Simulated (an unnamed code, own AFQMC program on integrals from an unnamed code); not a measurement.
# AlBH (doublet): AFQMC on the coupled-cluster ladder at distance B1–Al2 = 7.095 Å, 6-31G

How near does AFQMC come to the top of the ladder for AlBH (doublet)?

The runs use the unnamed code, Gaussian basis, and an in-house AFQMC program on its integrals; all values are calculated; 6-31G, frozen cores.

Plan: Full CI; PBE (unrestricted); r2SCAN (unrestricted); PBE0 (unrestricted); B3LYP (unrestricted); CCSD(T) on UHF; wB97M-V (unrestricted); B2PLYP (unrestricted); Full CI; Full CI (quartet); CCSDT(Q) on UHF; CCSDTQ on UHF; Phaseless AFQMC, CISD trial on UHF; Free-projection AFQMC, CID trial on UHF; Phaseless AFQMC, CISD trial on UHF.

2 further runs of the same task are left out: 2 that didn't finish.

## 1. What is computed

The geometry derives from a PBE0/def2-TZVP stationary point (not a proven minimum). One bond is set to the value named and the two fragments are kept rigid.

3 atoms, charge 0, spin multiplicity 2.

Atoms are counted from 1 here; the program's logs count them from 0.

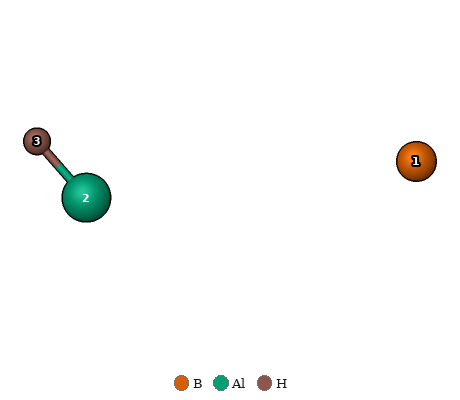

The geometry (boron orange, aluminium teal, hydrogen brown); atoms are numbered from 1 in the order of the file.

## 2. Full CI

Input file in.yaml:

```yaml
crystal:
  periodic: [false, false, false]
  atoms:
    - {symbol: B, position_ang: [0.000000, -0.136814, 5.053066]}
    - {symbol: Al, position_ang: [0.000000, 0.668142, -1.996123]}
    - {symbol: H, position_ang: [0.000000, -0.531328, -3.056942]}
basis:
  gaussian: {orbitals: 6-31G}
magnetization: {spin_polarized: false, initial_magnetization: 1}
correlation: {method: fci, electrons: outside_noble_gas}
```

Command:

```
$ dft run in.yaml --threads 1 --pin off --events-out ev --progress --plain --max-ram 16896MiB --backend cuda --devices 0, --max-vram 18GiB
```

What it wrote, shortened:

```text
Functional definition: HF
  name "HF"
  cite "Fock, Z. Phys. 61, 126 (1930) doi:10.1007/BF01340294"
  parent pbe
[...]
478 factors; integrals over basis functions are off by at most 5.6e-8 eV
[...]
mean field -7263.93241172 eV, -266.9445924603 hartree, gradient 3.1e-10 eV, S^2 0.750000; 11 other end points of the search recorded, 0 dependent functions left out
[...]
determinant -7263.93241172 eV, -266.9445924603 hartree, with singles and doubles -7266.31251692 eV, -267.0320597135 hartree
determinant -7263.93071205 eV, -266.9445299987 hartree, with singles and doubles -7266.31099237 eV, -267.0320036872 hartree
determinant -7263.93241172 eV, -266.9445924603 hartree, with singles and doubles -7266.31274093 eV, -267.0320679454 hartree
determinant -7263.93071205 eV, -266.9445299987 hartree, with singles and doubles -7266.31121917 eV, -267.0320120219 hartree
6 core orbitals not correlated: weight in the atoms' cores, before any rotation towards them, 1.000 or more for the frozen orbitals, at most 0.000 for the correlated occupied ones
reference -7263.93241172 eV, -266.9445924603 hartree; 4, 3 occupied and 14, 15 virtual orbitals, 478 factors
state -7266.33842896 eV, -267.0330119634 hartree
Total energy: -7266.33842896 eV, -267.0330119634 hartree
```

It took 26 s on 1 × NVIDIA H100 80GB HBM3 with 1 thread of AMD EPYC 7R13 (Zen 3), shared host; peak host memory 1.5 GiB.

From the report: 1,249,920 determinants, symmetry A'.

## 3. PBE (unrestricted)

in.yaml, as its differences from that of step 2:

```diff
@@ -8,3 +8,4 @@
   gaussian: {orbitals: 6-31G}
-magnetization: {spin_polarized: false, initial_magnetization: 1}
-correlation: {method: fci, electrons: outside_noble_gas}
+magnetization: {spin_polarized: true, initial_magnetization: 1}
+hamiltonian: {xc: {name: PBE}}
+output: {orbitals: {seedname: orbitals}}
```

Command:

```
$ dft run in.yaml --threads 1 --pin off --events-out ev --progress --plain --max-ram 5632MiB --backend cpu
```

What it wrote, shortened:

```text
Functional definition: PBE
  name "PBE"
  cite "Perdew, Burke & Ernzerhof, Phys. Rev. Lett. 77, 3865 (1996) doi:10.1103/PhysRevLett.77.3865"
  parent pbe
[...]
296 factors; integrals over basis functions are off by at most 1.6e-4 eV
[...]
mean field -7276.42553043 eV, -267.4037061049 hartree, gradient 9.8e-6 eV, S^2 0.750057; 9 other end points of the search recorded, 0 dependent functions left out
reference -7276.42557474 eV, -267.4037077333 hartree; 10, 9 occupied and 14, 15 virtual orbitals, 296 factors
Total energy: -7276.42557474 eV, -267.4037077333 hartree
```

It took 3.4 s on 1 thread of AMD EPYC 7R13 (Zen 3), shared host; peak memory 1.5 GiB.

From the report: ⟨S²⟩ of the determinant 0.750 (pure doublet: 0.75).

## 4. r2SCAN (unrestricted)

in.yaml, as its differences from that of step 3:

```diff
@@ -9,3 +9,2 @@
 magnetization: {spin_polarized: true, initial_magnetization: 1}
-hamiltonian: {xc: {name: PBE}}
-output: {orbitals: {seedname: orbitals}}
+hamiltonian: {xc: {name: r2SCAN}}
```

Same command.

What it wrote, shortened:

```text
Functional definition: r2SCAN
  name "r2SCAN"
  cite "Furness, Kaplan, Ning, Perdew & Sun, J. Phys. Chem. Lett. 11, 8208 (2020) doi:10.1021/acs.jpclett.0c02405"
  cite "Furness, Kaplan, Ning, Perdew & Sun, J. Phys. Chem. Lett. 11, 9248 (2020) doi:10.1021/acs.jpclett.0c03077"
  parent r2scan
[...]
296 factors; integrals over basis functions are off by at most 1.6e-4 eV
[...]
mean field -7280.01129434 eV, -267.5354804980 hartree, gradient 7.0e-6 eV, S^2 0.750371; 9 other end points of the search recorded, 0 dependent functions left out
reference -7280.01131138 eV, -267.5354811243 hartree; 10, 9 occupied and 14, 15 virtual orbitals, 296 factors
Total energy: -7280.01131138 eV, -267.5354811243 hartree
```

It took 11 s on 1 thread of AMD EPYC 7R13 (Zen 3), shared host; peak memory 1.5 GiB.

From the report: ⟨S²⟩ of the determinant 0.750 (pure doublet: 0.75).

## 5. PBE0 (unrestricted)

in.yaml, as its differences from that of step 4:

```diff
@@ -9,2 +9,3 @@
 magnetization: {spin_polarized: true, initial_magnetization: 1}
-hamiltonian: {xc: {name: r2SCAN}}
+hamiltonian: {xc: {name: PBE0}}
+output: {orbitals: {seedname: orbitals}}
```

Same command.

What it wrote, shortened:

```text
Functional definition: PBE0
  name "PBE0"
  cite "Adamo & Barone, J. Chem. Phys. 110, 6158 (1999) doi:10.1063/1.478522"
  cite "Perdew, Burke & Ernzerhof, Phys. Rev. Lett. 77, 3865 (1996) doi:10.1103/PhysRevLett.77.3865"
  parent pbe
[...]
296 factors; integrals over basis functions are off by at most 1.6e-4 eV
[...]
mean field -7277.31225599 eV, -267.4362926684 hartree, gradient 7.7e-6 eV, S^2 0.750081; 5 other end points of the search recorded, 0 dependent functions left out
reference -7277.31228896 eV, -267.4362938798 hartree; 10, 9 occupied and 14, 15 virtual orbitals, 296 factors
Total energy: -7277.31228896 eV, -267.4362938798 hartree
```

It took 1.8 s on 1 thread of AMD EPYC 7R13 (Zen 3), shared host; peak memory 1.5 GiB.

From the report: ⟨S²⟩ of the determinant 0.750 (pure doublet: 0.75).

## 6. B3LYP (unrestricted)

in.yaml, as its differences from that of step 5:

```diff
@@ -9,3 +9,2 @@
 magnetization: {spin_polarized: true, initial_magnetization: 1}
-hamiltonian: {xc: {name: PBE0}}
-output: {orbitals: {seedname: orbitals}}
+hamiltonian: {xc: {name: B3LYP}}
```

The command is unchanged.

What it wrote, shortened:

```text
Functional definition: B3LYP
  name "B3LYP"
  cite "Stephens, Devlin, Chabalowski & Frisch, J. Phys. Chem. 98, 11623 (1994) doi:10.1021/j100096a001"
  cite "Becke, Phys. Rev. A 38, 3098 (1988) doi:10.1103/PhysRevA.38.3098"
  cite "Lee, Yang & Parr, Phys. Rev. B 37, 785 (1988) doi:10.1103/PhysRevB.37.785"
  cite "Vosko, Wilk & Nusair, Can. J. Phys. 58, 1200 (1980) doi:10.1139/p80-159"
[...]
296 factors; integrals over basis functions are off by at most 1.6e-4 eV
[...]
mean field -7282.45220538 eV, -267.6251823243 hartree, gradient 6.8e-6 eV, S^2 0.750214; 5 other end points of the search recorded, 0 dependent functions left out
reference -7282.45248217 eV, -267.6251924960 hartree; 10, 9 occupied and 14, 15 virtual orbitals, 296 factors
Total energy: -7282.45248217 eV, -267.6251924960 hartree
```

Run time: 1.6 s. Hardware: 1 thread of AMD EPYC 7R13 (Zen 3), shared host; peak memory 1.5 GiB.

From the report: ⟨S²⟩ of the determinant 0.750 (pure doublet: 0.75).

## 7. CCSD(T) on UHF

in.yaml, as its differences from that of step 6:

```diff
@@ -9,2 +9,2 @@
 magnetization: {spin_polarized: true, initial_magnetization: 1}
-hamiltonian: {xc: {name: B3LYP}}
+correlation: {method: ccsd_t, electrons: outside_noble_gas, hamiltonian_folder: ham}
```

Command:

```
$ dft run in.yaml --threads 1 --pin off --events-out ev --progress --plain --max-ram 16896MiB --backend cuda --devices 0, --max-vram 18GiB
```

What it wrote, shortened:

```text
Functional definition: HF
  name "HF"
  cite "Fock, Z. Phys. 61, 126 (1930) doi:10.1007/BF01340294"
  parent pbe
[...]
296 factors; integrals over basis functions are off by at most 1.6e-4 eV
[...]
mean field -7263.93721128 eV, -266.9447688410 hartree, gradient 3.8e-10 eV, S^2 0.795356; 65 other end points of the search recorded, 0 dependent functions left out
determinant -7263.93721128 eV, -266.9447688410 hartree, with singles and doubles -7266.30697470 eV, -267.0318560405 hartree
determinant -7263.93716095 eV, -266.9447669914 hartree, with singles and doubles -7266.30705273 eV, -267.0318589079 hartree
determinant -7263.93555463 eV, -266.9447079604 hartree, with singles and doubles -7266.30542039 eV, -267.0317989208 hartree
determinant -7263.93549785 eV, -266.9447058736 hartree, with singles and doubles -7266.30544811 eV, -267.0317999394 hartree
[...]
determinant -7263.93459619 eV, -266.9446727382 hartree, with singles and doubles -7266.31125663 eV, -267.0320133986 hartree
determinant -7263.93162780 eV, -266.9445636519 hartree, with singles and doubles -7266.30824918 eV, -267.0319028766 hartree
determinant -7263.93161877 eV, -266.9445633200 hartree, with singles and doubles -7266.30825794 eV, -267.0319031985 hartree
determinant -7263.93053208 eV, -266.9445233851 hartree, with singles and doubles -7266.30833591 eV, -267.0319060639 hartree
6 core orbitals not correlated: weight in the atoms' cores, before any rotation towards them, 1.000 or more for the frozen orbitals, at most 0.000 for the correlated occupied ones
reference -7263.93716095 eV, -266.9447669914 hartree; 4, 3 occupied and 14, 15 virtual orbitals, 296 factors
second order -1.38546001 eV of doubles, -0.00000000 eV of singles
cycle   1  -2.37555237 eV  change    3.5e-7 eV  update   7.7e-6
perturbative correction -0.01650288 eV, -0.0006064696 hartree
Total energy: -7266.32921619 eV, -267.0326734003 hartree
```

It took 24 s on 1 × NVIDIA H100 80GB HBM3 with 1 thread of AMD EPYC 7R13 (Zen 3), shared host; peak host memory 1.5 GiB.

From the report: ⟨S²⟩ of the determinant 0.794 (pure doublet: 0.75); correlation -2.3921 eV; T1 0.036; largest double amplitude 0.15.

This run also writes the integrals to the folder ham.

## 8. wB97M-V (unrestricted)

in.yaml, as its differences from that of step 7:

```diff
@@ -9,2 +9,3 @@
 magnetization: {spin_polarized: true, initial_magnetization: 1}
-correlation: {method: ccsd_t, electrons: outside_noble_gas, hamiltonian_folder: ham}
+hamiltonian: {xc: {name: wB97M-V}}
+output: {orbitals: {seedname: orbitals}}
```

Command:

```
$ dft run in.yaml --threads 1 --pin off --events-out ev --progress --plain --max-ram 5632MiB --backend cpu
```

What it wrote, shortened:

```text
Functional definition: wB97M-V
  name "wB97M-V"
  cite "Mardirossian & Head-Gordon, J. Chem. Phys. 144, 214110 (2016) doi:10.1063/1.4952647"
  cite "Becke, J. Chem. Phys. 107, 8554 (1997) doi:10.1063/1.475007"
  cite "Vydrov & Van Voorhis, J. Chem. Phys. 133, 244103 (2010) doi:10.1063/1.3521275"
  # Of w^i u^j: cxij and so on, Table III.
[...]
  gx(w, u) = 1 - cx + cx01*u + cx10*w
  gss(w, u) = css00 + css04*u^4 + css10*w + css20*w^2 + css43*w^4*u^3
  gos(w, u) = cos00 + cos10*w + (cos20 + cos21*u)*w^2 + (cos60 + cos61*u)*w^6
[...]
      + integral(e_c_pw_mod_opposite_spin*gos(b97_w_opposite, b97_u_opposite)) + vv10(b, c)
296 factors; integrals over basis functions are off by at most 1.6e-4 eV
121 factors; integrals over basis functions are off by at most 1.3e-5 eV
[...]
mean field -7280.87592056 eV, -267.5672549258 hartree, gradient 6.7e-6 eV, S^2 0.750216; 5 other end points of the search recorded, 0 dependent functions left out
reference -7280.87597112 eV, -267.5672567836 hartree; 10, 9 occupied and 14, 15 virtual orbitals, 296 factors
Total energy: -7280.87597112 eV, -267.5672567836 hartree
```

Run time: 8 s. Hardware: 1 thread of AMD EPYC 7R13 (Zen 3), shared host; peak memory 1.5 GiB.

From the report: ⟨S²⟩ of the determinant 0.750 (pure doublet: 0.75).

## 9. B2PLYP (unrestricted)

in.yaml, as its differences from that of step 8:

```diff
@@ -9,3 +9,3 @@
 magnetization: {spin_polarized: true, initial_magnetization: 1}
-hamiltonian: {xc: {name: wB97M-V}}
-output: {orbitals: {seedname: orbitals}}
+hamiltonian: {xc: {name: B2PLYP}}
+correlation: {electrons: outside_noble_gas}
```

Same command.

What it wrote, shortened:

```text
Functional definition: B2PLYP
  name "B2PLYP"
  cite "Grimme, J. Chem. Phys. 124, 034108 (2006) doi:10.1063/1.2148954"
  cite "Becke, Phys. Rev. A 38, 3098 (1988) doi:10.1103/PhysRevA.38.3098"
  cite "Lee, Yang & Parr, Phys. Rev. B 37, 785 (1988) doi:10.1103/PhysRevB.37.785"
[...]
296 factors; integrals over basis functions are off by at most 1.6e-4 eV
[...]
mean field -7276.77860317 eV, -267.4166812889 hartree, gradient 4.4e-10 eV, S^2 0.750283; 6 other end points of the search recorded, 0 dependent functions left out
6 core orbitals not correlated: weight in the atoms' cores, before any rotation towards them, 1.000 or more for the frozen orbitals, at most 0.000 for the correlated occupied ones
reference -7276.77877836 eV, -267.4166877270 hartree; 4, 3 occupied and 14, 15 virtual orbitals, 296 factors
second order -1.91136600 eV of doubles, -0.00000000 eV of singles
Total energy: -7277.29484718 eV, -267.4356529063 hartree
```

It took 3 s on 1 thread of AMD EPYC 7R13 (Zen 3), shared host; peak memory 1.5 GiB.

From the report: ⟨S²⟩ of the determinant 0.750 (pure doublet: 0.75).

## 10. Full CI

Input file in.yaml:

```yaml
hamiltonian:
  integrals:
    folder: ../ham
correlation: {method: fci}
```

Command:

```
$ dft run in.yaml --threads 1 --pin off --events-out ev --progress --plain --max-ram 16896MiB --backend cuda --devices 0, --max-vram 18GiB
```

What it wrote:

```text
Functional definition: HF
  name "HF"
  cite "Fock, Z. Phys. 61, 126 (1930) doi:10.1007/BF01340294"
  parent pbe
  exchange = exact_x
  correlation = 0
reference -7263.93716095 eV, -266.9447669914 hartree; 4, 3 occupied and 14, 15 virtual orbitals, 296 factors
state -7266.33854200 eV, -267.0330161173 hartree
Total energy: -7266.33854200 eV, -267.0330161173 hartree
```

It took 4.6 s on 1 × NVIDIA H100 80GB HBM3 with 1 thread of AMD EPYC 7R13 (Zen 3), shared host; peak host memory 1.5 GiB.

From the report: 1,249,920 determinants.

## 11. Full CI (quartet)

Input file in.yaml:

```yaml
crystal:
  periodic: [false, false, false]
  atoms:
    - {symbol: B, position_ang: [0.000000, -0.136814, 5.053066]}
    - {symbol: Al, position_ang: [0.000000, 0.668142, -1.996123]}
    - {symbol: H, position_ang: [0.000000, -0.531328, -3.056942]}
basis:
  gaussian: {orbitals: 6-31G}
magnetization: {spin_polarized: false, initial_magnetization: 3}
correlation: {method: fci, electrons: outside_noble_gas}
```

Same command.

What it wrote, shortened:

```text
Functional definition: HF
  name "HF"
  cite "Fock, Z. Phys. 61, 126 (1930) doi:10.1007/BF01340294"
  parent pbe
[...]
478 factors; integrals over basis functions are off by at most 5.6e-8 eV
[...]
mean field -7262.81684311 eV, -266.9035960701 hartree, gradient 4.7e-9 eV, S^2 3.750000; 19 other end points of the search recorded, 0 dependent functions left out
[...]
determinant -7262.81684311 eV, -266.9035960701 hartree, with singles and doubles -7264.73656196 eV, -266.9741444369 hartree
determinant -7262.81455917 eV, -266.9035121369 hartree, with singles and doubles -7264.73456134 eV, -266.9740709155 hartree
determinant -7262.81406616 eV, -266.9034940192 hartree, with singles and doubles -7264.73437262 eV, -266.9740639801 hartree
determinant -7262.81131132 eV, -266.9033927809 hartree, with singles and doubles -7264.73160597 eV, -266.9739623073 hartree
determinant -7262.81684311 eV, -266.9035960701 hartree, with singles and doubles -7264.73901476 eV, -266.9742345754 hartree
determinant -7262.81455917 eV, -266.9035121369 hartree, with singles and doubles -7264.73701749 eV, -266.9741611773 hartree
determinant -7262.81406616 eV, -266.9034940192 hartree, with singles and doubles -7264.73683605 eV, -266.9741545093 hartree
determinant -7262.81131132 eV, -266.9033927809 hartree, with singles and doubles -7264.73406909 eV, -266.9740528253 hartree
6 core orbitals not correlated: weight in the atoms' cores, before any rotation towards them, 1.000 or more for the frozen orbitals, at most 0.000 for the correlated occupied ones
reference -7262.81684311 eV, -266.9035960701 hartree; 5, 2 occupied and 13, 16 virtual orbitals, 478 factors
state -7264.76812141 eV, -266.9753042250 hartree
Total energy: -7264.76812141 eV, -266.9753042250 hartree
```

Wall time 11 s (1 × NVIDIA H100 80GB HBM3 with 1 thread of AMD EPYC 7R13 (Zen 3), shared host); peak host memory 1.5 GiB.

From the report: 658,896 determinants, symmetry A''.

## 12. CCSDT(Q) on UHF

in.yaml, as its differences from that of step 11:

```diff
@@ -8,3 +8,3 @@
   gaussian: {orbitals: 6-31G}
-magnetization: {spin_polarized: false, initial_magnetization: 3}
-correlation: {method: fci, electrons: outside_noble_gas}
+magnetization: {spin_polarized: true, initial_magnetization: 1}
+correlation: {method: ccsdt_q, electrons: outside_noble_gas}
```

Same command.

What it wrote, shortened:

```text
Functional definition: HF
  name "HF"
  cite "Fock, Z. Phys. 61, 126 (1930) doi:10.1007/BF01340294"
  parent pbe
[...]
478 factors; integrals over basis functions are off by at most 5.6e-8 eV
[...]
mean field -7263.93724442 eV, -266.9447700589 hartree, gradient 2.7e-6 eV, S^2 0.795375; 66 other end points of the search recorded, 0 dependent functions left out
determinant -7263.93724442 eV, -266.9447700589 hartree, with singles and doubles -7266.30702431 eV, -267.0318578638 hartree
determinant -7263.93719397 eV, -266.9447682047 hartree, with singles and doubles -7266.30710403 eV, -267.0318607933 hartree
determinant -7263.93558692 eV, -266.9447091471 hartree, with singles and doubles -7266.30551221 eV, -267.0318022948 hartree
determinant -7263.93553071 eV, -266.9447070813 hartree, with singles and doubles -7266.30549762 eV, -267.0318017587 hartree
[...]
determinant -7263.93166115 eV, -266.9445648774 hartree, with singles and doubles -7266.30829605 eV, -267.0319045993 hartree
determinant -7263.93165224 eV, -266.9445645502 hartree, with singles and doubles -7266.30830510 eV, -267.0319049319 hartree
determinant -7263.93056471 eV, -266.9445245839 hartree, with singles and doubles -7266.30838205 eV, -267.0319077596 hartree
6 core orbitals not correlated: weight in the atoms' cores, before any rotation towards them, 1.000 or more for the frozen orbitals, at most 0.000 for the correlated occupied ones
reference -7263.93719397 eV, -266.9447682047 hartree; 4, 3 occupied and 14, 15 virtual orbitals, 478 factors
second order -1.38548973 eV of doubles, -0.00000000 eV of singles
cycle   1  -1.91575528 eV  change   -5.3e-1 eV  update   8.9e-2
[...]
cycle  61  -2.39984973 eV  change  -3.7e-11 eV  update   3.1e-7
perturbative correction -0.00102550 eV, -0.0000376865 hartree
Total energy: -7266.33806920 eV, -267.0329987421 hartree
```

Wall time 23 s (1 × NVIDIA H100 80GB HBM3 with 1 thread of AMD EPYC 7R13 (Zen 3), shared host); peak host memory 1.5 GiB.

From the report: ⟨S²⟩ of the determinant 0.794 (pure doublet: 0.75); correlation -2.4009 eV; T1 0.040; largest double amplitude 0.15.

## 13. CCSDTQ on UHF

in.yaml, as its differences from that of step 12:

```diff
@@ -9,2 +9,2 @@
 magnetization: {spin_polarized: true, initial_magnetization: 1}
-correlation: {method: ccsdt_q, electrons: outside_noble_gas}
+correlation: {method: ccsdtq, electrons: outside_noble_gas}
```

Same command.

What it wrote, shortened:

```text
Functional definition: HF
  name "HF"
  cite "Fock, Z. Phys. 61, 126 (1930) doi:10.1007/BF01340294"
  parent pbe
[...]
478 factors; integrals over basis functions are off by at most 5.6e-8 eV
[...]
mean field -7263.93724442 eV, -266.9447700589 hartree, gradient 2.7e-6 eV, S^2 0.795375; 66 other end points of the search recorded, 0 dependent functions left out
determinant -7263.93724442 eV, -266.9447700589 hartree, with singles and doubles -7266.30702431 eV, -267.0318578638 hartree
determinant -7263.93719397 eV, -266.9447682047 hartree, with singles and doubles -7266.30710403 eV, -267.0318607933 hartree
determinant -7263.93558692 eV, -266.9447091471 hartree, with singles and doubles -7266.30551221 eV, -267.0318022948 hartree
determinant -7263.93553071 eV, -266.9447070813 hartree, with singles and doubles -7266.30549762 eV, -267.0318017587 hartree
[...]
determinant -7263.93462828 eV, -266.9446739176 hartree, with singles and doubles -7266.31130286 eV, -267.0320150975 hartree
determinant -7263.93166115 eV, -266.9445648774 hartree, with singles and doubles -7266.30829605 eV, -267.0319045993 hartree
determinant -7263.93165224 eV, -266.9445645502 hartree, with singles and doubles -7266.30830510 eV, -267.0319049319 hartree
determinant -7263.93056471 eV, -266.9445245839 hartree, with singles and doubles -7266.30838205 eV, -267.0319077596 hartree
6 core orbitals not correlated: weight in the atoms' cores, before any rotation towards them, 1.000 or more for the frozen orbitals, at most 0.000 for the correlated occupied ones
reference -7263.93719397 eV, -266.9447682047 hartree; 4, 3 occupied and 14, 15 virtual orbitals, 478 factors
second order -1.38548973 eV of doubles, -0.00000000 eV of singles
cycle   1  -1.91575581 eV  change   -5.3e-1 eV  update   8.9e-2
[...]
cycle 116  -2.40139497 eV  change  -2.5e-13 eV  update   4.5e-7
Total energy: -7266.33858894 eV, -267.0330178423 hartree
```

Run time: 43 s. Hardware: 1 × NVIDIA H100 80GB HBM3 with 1 thread of AMD EPYC 7R13 (Zen 3), shared host; peak host memory 1.5 GiB.

From the report: ⟨S²⟩ of the determinant 0.794 (pure doublet: 0.75); correlation -2.4014 eV; T1 0.040; largest double amplitude 0.15.

[end of part 1 of 2]
